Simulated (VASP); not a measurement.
# Band structure of AgI, by element

AgI (space group F4̄3m, No. 216), a = 6.473 Å. Computed with PBE in VASP (4 × 4 × 4 k-points). The size of the dots shows how much of each state lies on each element, as shares of the weight projected on atoms.

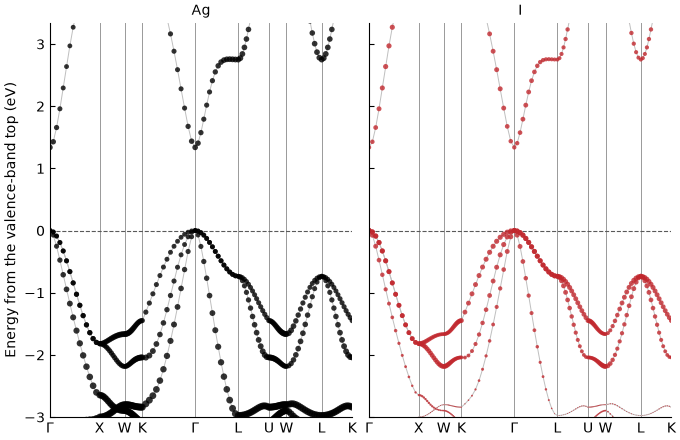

At the valence-band top, at Γ, 53 % of the weight lies on I and 47 % on Ag. At the conduction-band bottom, at Γ, 63 % of the weight lies on Ag and 37 % on I. Both band edges lie at Γ on this path. The gap is 1.34 eV and direct on this path, to within 0.01 eV. PBE as a rule gives too small a gap, so the measured one is probably larger. Spin–orbit coupling is left out; with I in the crystal it would split and shift some of these bands, gaps included.

Run time: 34 s on 4 MPI ranks of Intel Xeon Platinum 8488C (Sapphire Rapids), shared host (VASP, SCF and bands, PBE, AgI, 2 atoms, k-mesh 4×4×4, cutoff 400 eV).
